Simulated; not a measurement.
# As2Ir (P2_1/c):H_i (antibonding, by As), thermodynamic levels from a 24-atom cell

Wanted: the transition levels of a hydrogen interstitial in As2Ir (P2_1/c), from a cell of 24 host atoms with 1 H put in.

Calculated with an electronic-structure code; place-levels on PBEsol runs: charge-transition levels and formation energies with image-charge correction and potential alignment at the atomic sites; PAW set soft_1.

## (1) The starting structure

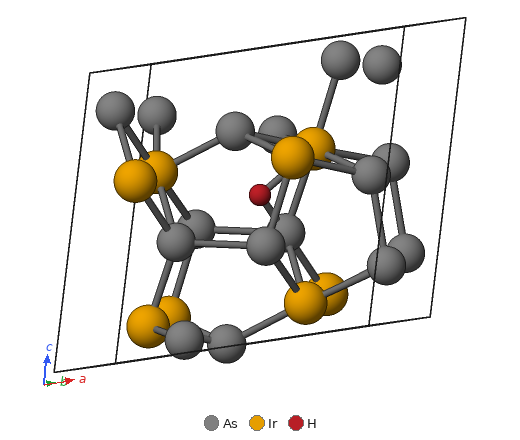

Start, viewed slightly off an axis; arsenic grey, iridium orange, hydrogen red. Bonds to atoms that aren't drawn are left out.

The cell holds 25 atoms: 16 As, 8 Ir and 1 H. Its edges and angles: a = 8.659 Å, b = 6.735 Å, c = 8.581 Å, α = 67.6°, β = 72.6°, γ = 66.4°. It derives from As2Ir (space group P2_1/c). Nearest the centre at fractional (0.329, 0.240, 0.380): H25 at 0.00 Å, As13 at 1.51 Å, As11 at 1.95 Å, Ir19 at 1.96 Å, As3 at 2.41 Å, As7 at 2.64 Å, Ir24 at 2.76 Å, Ir22 at 2.86 Å.

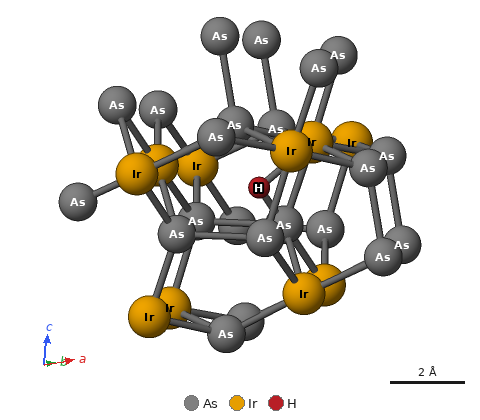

The atoms within 5 Å of the centre.

Known beforehand: the electronic dielectric constant, principal values (18.99, 19.56, 22.36), and the static one, principal values (26.64, 26.93, 29.56), computed on the host (DFPT, PBEsol).

The cell's shortest repeat is 6.7 Å.

## (2) Charge states

Levels follow from differences of total energies between charge states, each relaxed by itself.

Each atom starts 0.05 Å or so off its site in a random direction. Forces are taken at one point at (¼, ¼, ¼). The cell holds 1 electron more than the neutral one, with a uniform background that keeps it neutral on the whole.

The sampling was tested on the host first: at the k-points planned (1x1x1 shifted 0.25 0.25 0.25) its energy lies -0.007 eV an atom from the dense-mesh value, under the bound of 0.02 eV set for this test; that bounds the host's error, not the defect's.

One state's input; the others differ in charge, spin, start and seed, and in occupations where the table says so.

Contents of qm1.relax/input.yaml:

```yaml
crystal:
  lattice:
    - [-2.40789204, 6.07657156, 5.6798892]
    - [3.65017187, 0.0, 5.6602695]
    - [6.05806391, 6.07657156, -0.0196197]
  atoms:
    - { symbol: As, position: [0.29715873, 0.57876461, 0.57552255] }
    - { symbol: As, position: [0.79715873, 0.0787646, 0.07552255] }
    - { symbol: As, position: [0.07552255, 0.54855412, 0.29715873] }
    - { symbol: As, position: [0.57552255, 0.04855412, 0.79715873] }
    - { symbol: As, position: [0.20284127, 0.9212354, 0.92447745] }
    - { symbol: As, position: [0.70284127, 0.4212354, 0.42447745] }
    - { symbol: As, position: [0.42447745, 0.95144588, 0.20284127] }
    - { symbol: As, position: [0.92447745, 0.45144588, 0.70284127] }
    - { symbol: As, position: [0.10886935, 0.07694027, 0.26130427] }
    - { symbol: As, position: [0.60886935, 0.57694027, 0.76130427] }
    - { symbol: As, position: [0.26130427, 0.05288612, 0.60886935] }
    - { symbol: As, position: [0.76130427, 0.55288612, 0.10886935] }
    - { symbol: As, position: [0.39113065, 0.42305973, 0.23869573] }
    - { symbol: As, position: [0.89113065, 0.92305973, 0.73869573] }
    - { symbol: As, position: [0.23869573, 0.44711388, 0.89113065] }
    - { symbol: As, position: [0.73869573, 0.94711388, 0.39113065] }
    - { symbol: Ir, position: [0.01031504, 0.78287588, 0.48981314] }
    - { symbol: Ir, position: [0.51031504, 0.28287588, 0.98981314] }
    - { symbol: Ir, position: [0.48981314, 0.21699594, 0.51031504] }
    - { symbol: Ir, position: [0.98981314, 0.71699594, 0.01031504] }
    - { symbol: Ir, position: [0.48968496, 0.71712412, 0.01018686] }
    - { symbol: Ir, position: [0.98968496, 0.21712412, 0.51018686] }
    - { symbol: Ir, position: [0.01018686, 0.28300406, 0.98968496] }
    - { symbol: Ir, position: [0.51018686, 0.78300406, 0.48968496] }
  supercell: [1, 1, 1]
  defects:
    - { interstitial: { symbol: H, position: [0.32942, 0.240022, 0.380176] } }
total_charge: -1
basis:
  ecutwfc: 420
  xc_grid: 2
hamiltonian:
  xc: pbesol
  pseudopotentials: { kind: paw, paw: { folder: soft_1 }, xc_functional: pbe }
kpoints:
  mp_grid: { grid: [1, 1, 1], shift: [0.25, 0.25, 0.25] }
scf:
  occupations: { method: fixed }
  max_iter: 60
output:
  forces: true
  charged_corrections:
    epsilon: [[19.36, 0.0, -0.27], [0.0, 22.36, 0.0], [-0.27, 0.0, 19.19]]
    static_epsilon: [[26.76, 0.0, -0.14], [0.0, 29.56, 0.0], [-0.14, 0.0, 26.81]]
relax:
  f_tol: 0.02
  max_steps: 80
  random_displacement: { amplitude: 0.05, seed: 1621 }
checkpoint:
  write: "../qm1.relax.run"
  compress: false
  write_wavefunctions: true
  write_every: 100000
```

The run is started by

```sh
> dft run input.yaml --threads 8 --pin off --max-ram 15073MiB --backend cpu --events-out ev --progress --plain --runs-dir out
```

The relaxed structure is kept and the sampling changed to a 2×2×2 shifted mesh.

The run of this state that the levels use, under PBEsol:

Contents of qm1.point/input.yaml:

```yaml
crystal:
  checkpoint: "../qm1.relax.run"
  host: checkpoint
total_charge: -1
basis:
  ecutwfc: 420
  xc_grid: 2
hamiltonian:
  xc: pbesol
  pseudopotentials: { kind: paw, paw: { folder: soft_1 }, xc_functional: pbe }
kpoints:
  mp_grid: { grid: [2, 2, 2], shift: [0.5, 0.5, 0.5] }
scf:
  occupations: { method: fermi_dirac, width: 0.01 }
  max_iter: 60
output:
  forces: true
  eigenvalues: true
  charged_corrections:
    epsilon: [[19.36, 0.0, -0.27], [0.0, 22.36, 0.0], [-0.27, 0.0, 19.19]]
    static_epsilon: [[26.76, 0.0, -0.14], [0.0, 29.56, 0.0], [-0.14, 0.0, 26.81]]
    defect_position: [0.32942, 0.240022, 0.380176]
  eigenstates: { localisation: true }
  populations: true
  band_densities: [{ bands: [v1, v1] }, { bands: [c1, c1] }]
  write_density: true
  write_potential: true
  volumetric_format: npy
  elf: true
checkpoint:
  read: "../qm1.relax.run"
  write: "../qm1.point.run"
  compress: false
  write_wavefunctions: false
  write_every: 100000
```

Relaxations under PBEsol at one point at (¼, ¼, ¼); times on 8 threads of Arm Neoverse V2, shared host:

| charge | moment (μB) | occupations | outcome | steps | largest displacement against the far atoms (Å) | time |
| --- | --- | --- | --- | --- | --- | --- |
| −1 | 0 | fixed | converged | 19 | 1.23 | 46 s |
| 0 | 1 | fixed | converged | 13 | 1.08 | 53 s |
| +1 | 0 | fixed | converged | 15 | 1.20 | 34 s |
| −1 | 2 | fixed | converged | 18 | 1.29 | 79 s |

Single points under PBEsol at a 2×2×2 shifted mesh; times on 8 threads of Arm Neoverse V2, shared host:

| charge | moment (μB) | occupations | outcome | time |
| --- | --- | --- | --- | --- |
| −1 | 0 | fermi-dirac | converged | 14 s |
| 0 | 1 | fermi-dirac | converged | 32 s |
| +1 | 0 | fermi-dirac | converged | 14 s |
| −1 | 2 | fermi-dirac | converged | 31 s |

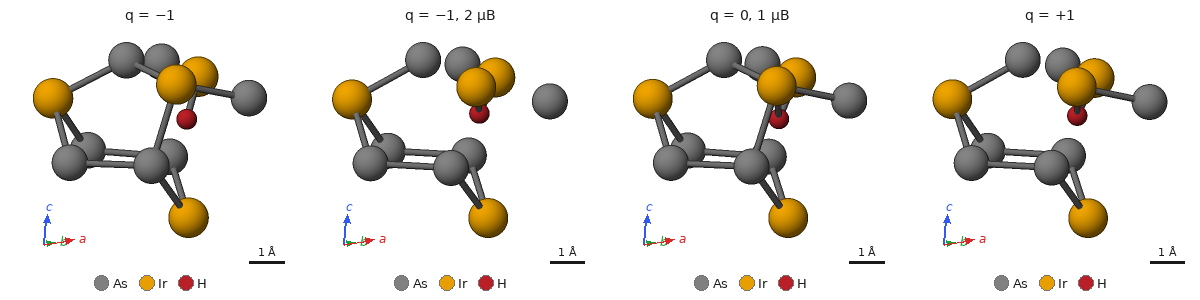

The structures near the centre after relaxation with PBEsol, by charge. Bonds to atoms that aren't drawn are left out.

Distances (Å) from H25 to the nearest atoms after relaxation with PBEsol:

| charge | moment (μB) | 1. | 2. | 3. | 4. | 5. | 6. |
| --- | --- | --- | --- | --- | --- | --- | --- |
| −1 | 0 | Ir 1.64 | As 1.86 | As 2.13 | Ir 2.38 | As 2.45 | As 2.51 |
| −1 | 2 | Ir 1.77 | Ir 1.81 | As 2.15 | As 2.18 | As 2.30 | As 2.32 |
| 0 | 1 | Ir 1.66 | As 1.87 | Ir 2.18 | As 2.31 | As 2.37 | As 2.38 |
| +1 | 0 | Ir 1.73 | Ir 1.87 | As 2.07 | As 2.26 | As 2.29 | As 2.31 |

## (3) Levels against the band edges, PBEsol, a 2×2×2 shifted mesh

A charged cell interacts with its images and the background, and its potential has another zero than the host's. place-levels removes the first by a point-charge model, screened by the static dielectric constant since the ions have relaxed around the charge, and the second by comparing potentials at atoms far from the defect.

The host is a run of the defect-free crystal in the same cutoffs, grids and k-points, so that basis and sampling errors cancel in part in the differences. Its band edges come from a run of the primitive cell that searches the zone for them. Chemical potentials are energies per atom of H (H2 molecule), run with the same functional and cutoff.

Contents of levels.point.yaml:

```yaml
host:
  run: host.point.run
  levels_from: { run: edges.point.run }
states: [qm1.point.run, q0_M1.point.run, qp1.point.run, qm1_M2.point.run]
geometry_from:
  qm1.point.run: qm1.relax.run
  q0_M1.point.run: q0_M1.relax.run
  qp1.point.run: qp1.relax.run
  qm1_M2.point.run: qm1_M2.relax.run
  host.point.run: host.relax.run
chemical_potentials:
  H:
    energy: -15.609228
    dataset: "<sha256 of the dataset>"
epsilon:
  - [19.36, 0.0, -0.27]
  - [0.0, 22.36, 0.0]
  - [-0.27, 0.0, 19.19]
static_epsilon:
  - [26.76, 0.0, -0.14]
  - [0.0, 29.56, 0.0]
  - [-0.14, 0.0, 26.81]
vertical:
  - { from: qm1.point.run, to: qm1.point_neutral.run }
  - { from: qp1.point.run, to: qp1.point_neutral.run }
  - { from: qm1_M2.point.run, to: qm1_M2.point_neutral.run }
```

The run is started by

```sh
> dft place-levels levels.point.yaml -- --threads 8 --pin off --max-ram 15073MiB
```

Numbers of over 12 decimals in the logs are rounded to 6 here.

The program printed:

```text
[... repeated set-up lines and file paths are left out, and long positions are rounded to six places ...]
(+1/0) 0.782 eV above the valence edge, in the conduction band; not on the lower envelope
(0/-1) 0.729 eV above the valence edge, 0.035 eV under the conduction edge; not on the lower envelope
(+1/-1) 0.755 eV above the valence edge, 0.008 eV under the conduction edge: charges between them are lowest nowhere
formation energy of charge +1: +0.768 eV with the Fermi level at the valence edge
formation energy of charge 0: +1.550 eV with the Fermi level at the valence edge
formation energy of charge -1: +2.278 eV with the Fermi level at the valence edge
vertical -1 to 0: no energy, since no alignment is typed
  the change from vertical[0].from (qm1.point.run) to vertical[0].to (qm1.point_neutral.run): by its potential at epsilon [[19.36, 0, -0.27], [0, 22.36, 0], [-0.27, 0, 19.19]] it stands at 0.487 0.866 0.512, with an rms radius of about 4.0 Å (2.1 2.5 2.3 Å [...]
vertical +1 to 0: no energy, since no alignment is typed
  the change from vertical[1].from (qp1.point.run) to vertical[1].to (qp1.point_neutral.run): by its potential at epsilon [[19.36, 0, -0.27], [0, 22.36, 0], [-0.27, 0, 19.19]] it stands at 0.459 0.894 0.501, with an rms radius of about 4.8 Å (2.7 2.8 2.8 Å [...]
vertical -1 to 0: no energy, since no alignment is typed
  the change from vertical[2].from (qm1_M2.point.run) to vertical[2].to (qm1_M2.point_neutral.run): by its potential at epsilon [[19.36, 0, -0.27], [0, 22.36, 0], [-0.27, 0, 19.19]] it is spread over the cell along a vector, with an rms radius of about 5.2 Å [...]
  edges by pbesol of host.levels_from (edges.point.run), its mesh sampled to repeats of 30.29 Å (the valence edge +0.328 eV and the conduction edge -0.130 eV from those of the host's own run), gap 0.763 eV; the host is sampled to repeats of 17.16 Å
  the defect's cells are sampled to repeats of 17.16 Å, like sampling
  charge +1: -171453.3829 eV with its correction of +0.139 eV, at epsilon [[26.76, 0, -0.14], [0, 29.56, 0], [-0.14, 0, 26.81]], aligned at sites: +0.0400 eV, mean over 13 atomic sites at or beyond 3.37 Å from the defect at [0.3294, 0.2400, 0.3802], with [...]
  charge 0: +0.000 eV for its dipole among its images, +0.000 omitted
  charge -1: -171422.0448 eV with its correction of -0.041 eV, at epsilon [[26.76, 0, -0.14], [0, 29.56, 0], [-0.14, 0, 26.81]], aligned at sites: +0.1400 eV, mean over 13 atomic sites at or beyond 3.37 Å from the defect at [0.3294, 0.2400, 0.3802], with [...]
  charge -1: states[3] (qm1_M2.point.run) stands 0.289 eV higher, with a moment of 2.00 μB against 0.00
  states[3] (qm1_M2.point.run): levels filled in part (TS 0.004 eV): its energy is of no whole electron's
  of states[2] (qp1.point.run): it parts from the run at its places by a charge that spreads by about 2.8 Å along one vector (1 Å or more is wide), by its potential at epsilon [[19.36, 0, -0.27], [0, 22.36, 0], [-0.27, 0, 19.19]], taken for that of held ions [...]
  of states[1] (q0_M1.point.run): its moments are held at its close (magnetization.spin_locking), by a field of 0.024 eV a Bohr magneton, and its energy and levels are of the state that this holds: a run that lets them go can end lower
  of states[0] (qm1.point.run): it parts from the run at its places by a charge that spreads by about 2.5 Å along one vector (1 Å or more is wide), by its potential at epsilon [[19.36, 0, -0.27], [0, 22.36, 0], [-0.27, 0, 19.19]], taken for that of held ions [...]
  of states[3] (qm1_M2.point.run): how wide its charge is, is not read beside other atoms or cores, and a band state would take no correction. [...]
  of vertical[0].from (qm1.point.run): it parts from the run at its places by a charge that spreads by about 2.5 Å along one vector (1 Å or more is wide), by its potential at epsilon [[19.36, 0, -0.27], [0, 22.36, 0], [-0.27, 0, 19.19]], taken for that of [...]
  of vertical[0].to (qm1.point_neutral.run): its moments are held at its close (magnetization.spin_locking), by a field of 0.060 eV a Bohr magneton, and its energy and levels are of the state that this holds: a run that lets them go can end lower
  of vertical[1].from (qp1.point.run): its displacements don't fall off away from the defect: farther atoms stand 0.017 Å off the host's places. [...]
  vertical[1].to (qp1.point_neutral.run): levels filled in part (TS 0.002 eV): its energy is of no whole electron's
  of vertical[1].to (qp1.point_neutral.run): its displacements don't fall off away from the defect: farther atoms stand 0.017 Å off the host's places. [...]
  vertical[2].from (qm1_M2.point.run): levels filled in part (TS 0.004 eV): its energy is of no whole electron's
  of vertical[2].from (qm1_M2.point.run): its displacements don't fall off away from the defect: farther atoms stand 0.021 Å off the host's places. [...]
  of vertical[2].to (qm1_M2.point_neutral.run): its displacements don't fall off away from the defect: farther atoms stand 0.021 Å off the host's places. [...]
```

Run time: 0.34 s. Hardware: 8 threads of Arm Neoverse V2, shared host.

Under PBEsol the gap is 0.76 eV, (+1/0) 0.78 (outside the gap), (0/−1) 0.73 eV; the steps are inverted, so the lowest state changes at (+1/−1) 0.76 eV.

Levels between the charges placed, in eV above the valence top:

|  | gap (eV) | (+1/0) | (0/−1) |
| --- | --- | --- | --- |
| PBEsol | 0.76 | 0.78 | 0.73 |

Corrections by state:

| charge | moment (μB) | image terms and alignment (eV) | band filling (eV) | ε used | over the lowest of its charge, as the program ranks them, band filling apart (eV) |
| --- | --- | --- | --- | --- | --- |
| +1 | 0.0 | 0.139 | - | principal values (26.64, 26.93, 29.56) | 0.000 |
| 0 | 1.0 | 0.000 | - | - | 0.000 |
| −1 | 0.0 | -0.041 | - | principal values (26.64, 26.93, 29.56) | 0.000 |
| −1 | 2.0 | -0.076 | - | principal values (26.64, 26.93, 29.56) | 0.289 |

The charged structures listed were also run neutral, and place-levels reads from each pair, by the potential or the spins, how wide the charge is by which they differ; that can be the carrier of either run.

| charge | rms radius (Å) | spread where it is widest against the cell (Å) | wide from (Å) | reading |
| --- | --- | --- | --- | --- |
| +1 | 4.8 | 2.81 | 1.02 | wide |
| −1 | 4.0 | 2.50 | 1.02 | wide |

The neutral runs of these pairs need not share the spin of the lowest neutral state, and very wide values only mean spread over the cell.

From the program's caveats on the states, each cut to its opening words:

- charge +1: it parts from the run at its places by a charge that spreads by about 2.8 Å along one vector (1 Å or more is wide), by its potential at epsilon [[19.36, 0, [...]
- charge +1: its displacements don't fall off away from the defect: farther atoms stand 0.017 Å off the host's places
- charge 0 (1 μB): its moments are held at its close (magnetization.spin_locking), by a field of 0.024 eV a Bohr magneton, and its energy and levels are of the state that this [...]
- charge −1: it parts from the run at its places by a charge that spreads by about 2.5 Å along one vector (1 Å or more is wide), by its potential at epsilon [[19.36, 0, [...]
- charge −1: the host's ions (past the first shell or, of a walk that freed a part, those that it held) aren't shown at rest: they stand up to 0.177 Å off their sites, 0.74 [...]
- charge −1 (2 μB): how wide its charge is, is not read beside other atoms or cores, and a band state would take no correction
- charge −1 (2 μB): the host's ions (past the first shell or, of a walk that freed a part, those that it held) aren't shown at rest: they stand up to 0.072 Å off their sites, 0.82 [...]
- charge −1 (2 μB): its displacements don't fall off away from the defect: farther atoms stand 0.021 Å off the host's places
- charge −1 (2 μB): its moments are held at its close (magnetization.spin_locking), by a field of 0.160 eV a Bohr magneton, and its energy and levels are of the state that this [...]

The host's formation energy from the elements is -0.483 eV per atom; it sets how far the chemical potentials can move.

Limit set by the element alone; other compounds of these elements are not counted. Chemical potentials from the elements' reference states: As 0.00 eV, Ir -1.45 eV, H 0.00 eV. Formation energy by charge state (As-rich; gap 0.76 eV):

| charge | at valence top (eV) | at conduction bottom (eV) | correction included (eV) |
| --- | --- | --- | --- |
| +1 | 0.77 | 1.53 | 0.14 |
| 0 | 1.55 | 1.55 | 0.00 |
| −1 | 2.28 | 1.52 | -0.04 |

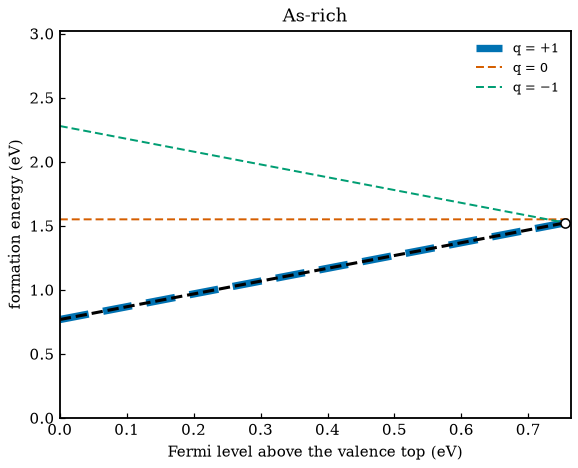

Formation energy against Fermi level; the thick line follows the lowest charge state and circles mark the transition levels.

Limit set by the element alone; other compounds of these elements are not counted. Chemical potentials from the elements' reference states: Ir 0.00 eV, As -0.72 eV, H 0.00 eV. Formation energies (Ir-rich), with the Fermi level at the valence top and at the conduction bottom (gap 0.76 eV):

| charge | at valence top (eV) | at conduction bottom (eV) | correction included (eV) |
| --- | --- | --- | --- |
| +1 | 0.77 | 1.53 | 0.14 |
| 0 | 1.55 | 1.55 | 0.00 |
| −1 | 2.28 | 1.52 | -0.04 |

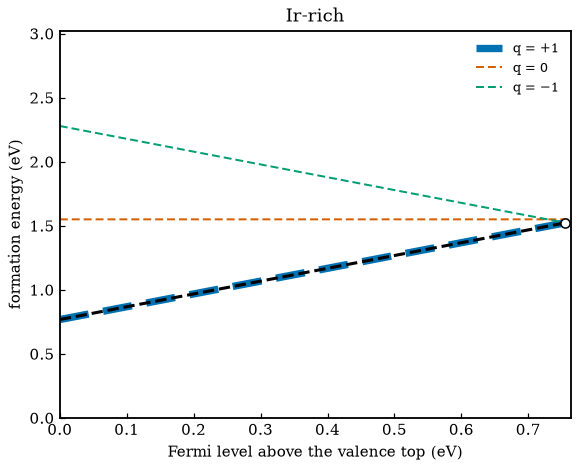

Formation energy against Fermi level; the thick line follows the lowest charge state and circles mark the transition levels.

Charge transition levels, in eV, zero at the valence-band top of the host:

|  | conduction bottom | valence top |
| --- | --- | --- |
| H_i (antibonding, by As) | 0.76 | 0.00 |

|  | level | energy (eV) |
| --- | --- | --- |
| H_i (antibonding, by As) | (+1/−1) | 0.76 |

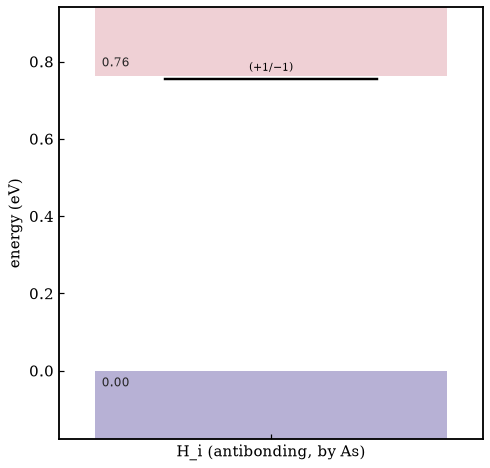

Charge transition levels. Shaded: valence and conduction bands.

## (4) Effect of the sampling

The relaxations' own energies give the levels at their sampling, for comparison.

Contents of levels.relax_mesh.yaml:

```yaml
host:
  run: host.relax.run
  levels_from: { run: edges.relax.run }
states: [qm1.relax.run, q0_M1.relax.run, qp1.relax.run, qm1_M2.relax.run]
chemical_potentials:
  H:
    energy: -15.609228
    dataset: "<sha256 of the dataset>"
```

The run is started by

```sh
> dft place-levels levels.relax_mesh.yaml -- --threads 8 --pin off --max-ram 15073MiB
```

The program printed:

```text
[...]
formation energy of charge +1: +0.727 eV with the Fermi level at the valence edge
formation energy of charge 0: +1.370 eV with the Fermi level at the valence edge
formation energy of charge -1: +1.940 eV with the Fermi level at the valence edge
  edges by pbesol of host.levels_from (edges.relax.run), its mesh sampled to repeats of 30.29 Å (the valence edge +0.333 eV and the conduction edge -0.100 eV from those of the host's own run), gap 0.763 eV; the host is sampled to repeats of 8.58 Å
[... the lines on each state left out ...]
```

It took 0.12 s on 8 threads.

Levels between neighbouring charges, in eV above the valence top:

|  | gap (eV) | (+1/0) | (0/−1) |
| --- | --- | --- | --- |
| one point at (¼, ¼, ¼) | 0.76 | 0.64 | 0.57 |
| a 2×2×2 shifted mesh | 0.76 | 0.78 | 0.73 |

Going from one point at (¼, ¼, ¼) to a 2×2×2 shifted mesh moves the levels that carry no band-filling term by up to 0.16 eV and formation energies against the elements by up to 0.34 eV.

(Part 1 of 2 ends here.)

[Logs are printed without paths, hosts, clocks, repeated set-up lines and the standing remarks that a program may print on its own settings, such as how far it seeks lower states.]

[Hosts, paths, dates, database ids (printed as entryN), source tags and the programs' standing remarks are cut or masked in the printed files.]

[Where a table of states has a column of steps, it counts the stored structures, which are thinned; the runs took as many ionic steps or more.]

[A defect's name tells the site on which it was built; relaxed atoms can leave that site.]

[For some hosts the program warned that the k-mesh of the response run may be too coarse for force constants and the static dielectric constant; such warnings are not shown here.]
